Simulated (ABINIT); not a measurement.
Two runs on InP (F-43m).

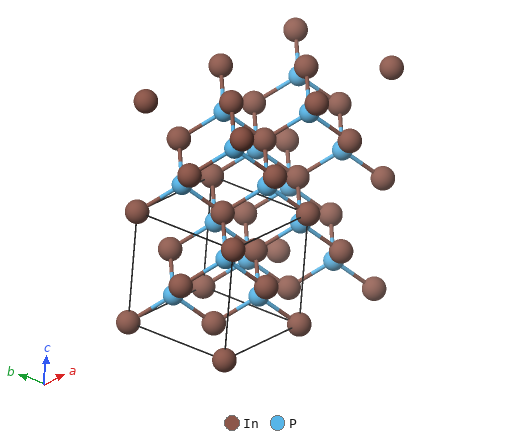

The structure (indium brown, phosphorus blue). Bonds to atoms that aren't drawn are left out. 2×1×2 conventional cells are drawn. Some periodic images of atoms are drawn too.

The database entry behind the starting cell differs from later determinations by our own check (0.1 to 0.3 % short, probably kX units), so it need not match the best structure at ambient conditions.

```cif
data_structure
_symmetry_space_group_name_H-M 'P 1'
_symmetry_Int_Tables_number 1
_cell_length_a 4.1444
_cell_length_b 4.1444
_cell_length_c 4.1444
_cell_angle_alpha 60.000
_cell_angle_beta 60.000
_cell_angle_gamma 60.000
_cell_volume 50.33
loop_
_atom_site_label
_atom_site_type_symbol
_atom_site_fract_x
_atom_site_fract_y
_atom_site_fract_z
_atom_site_occupancy
In1 In 0.00000 0.00000 0.00000 1
P2 P 0.25000 0.25000 0.25000 1
```

The cell and positions come from the Crystallography Open Database and are kept as given unless a step says otherwise.

The first (ABINIT, G0W0 on PBE, norm-conserving files, 6×6×6 mesh, 159 bands, screening to 190.5 eV, Godby-Needs plasmon pole) moved the gap on the mesh from 0.71 eV to 1.05 eV.

Question: What gap does the second give (ABINIT, G0W0 on PBE, norm-conserving files, 6×6×6 mesh, 159 bands, screening to 190.5 eV, Hybertsen-Louie plasmon pole)?

1.13 eV, that is +0.08 eV from the first. These two treatments agree here; that need not hold for other pole counts or grids.

In the G0W0 run levels were corrected at 1 k point alone, so a gap called «on the mesh» is the least over those, and an edge elsewhere would be missed.

The norm-conserving file of at least one element keeps a d shell over frozen s and p shells of the same row. Exchange with those shells is missing from the self-energy, an error of 0.3 to 0.9 eV in cases checked, whose sign depends on which edge lies on those atoms.

Measured cost of this study's runs, whether or not they are used above (ABINIT, PBE, InP, 2 atoms, k-mesh 6×6×6, cutoff 31 Ha), all on 4 MPI ranks of AMD EPYC 9R14 (Zen 4), shared host:

| run | bands | screening cutoff | frequencies | runs | wall time |
| --- | --- | --- | --- | --- | --- |
| states at fixed density | 167 | – | – | 1 | 44 s |
| screening | 159 | 7 Ha | plasmon pole | 1 | 2.4 min |
| G0W0 self-energy | 159 | 7 Ha | plasmon pole | 2 | 21 to 22 s each |

Each time is that of one step. Some steps read the files of earlier runs, which need not all be listed here.

[Paths, hosts, dates, memory and timing lines, banners, echoed tables and standing remarks are left out of the program output.]

[Logs are printed without paths, hosts, clocks, repeated set-up lines and the standing remarks that a program may print on its own settings, such as how far it seeks lower states.]

[Runs of the session that timed out or met a known fault of the program may be left out.]

[Hosts, paths, dates, database ids (printed as entryN), source tags and the programs' standing remarks are cut or masked in the printed files.]

[G0W0 gaps are taken among the corrected bands and points alone; a level outside them can change the order at an edge.]

[Where the unnamed code stands beside ABINIT at settings called matched, ABINIT's density can come from a denser mesh and the files from another edition; pairs whose starting gaps differed by over 0.03 eV were left out, so agreement reads better than it is.]
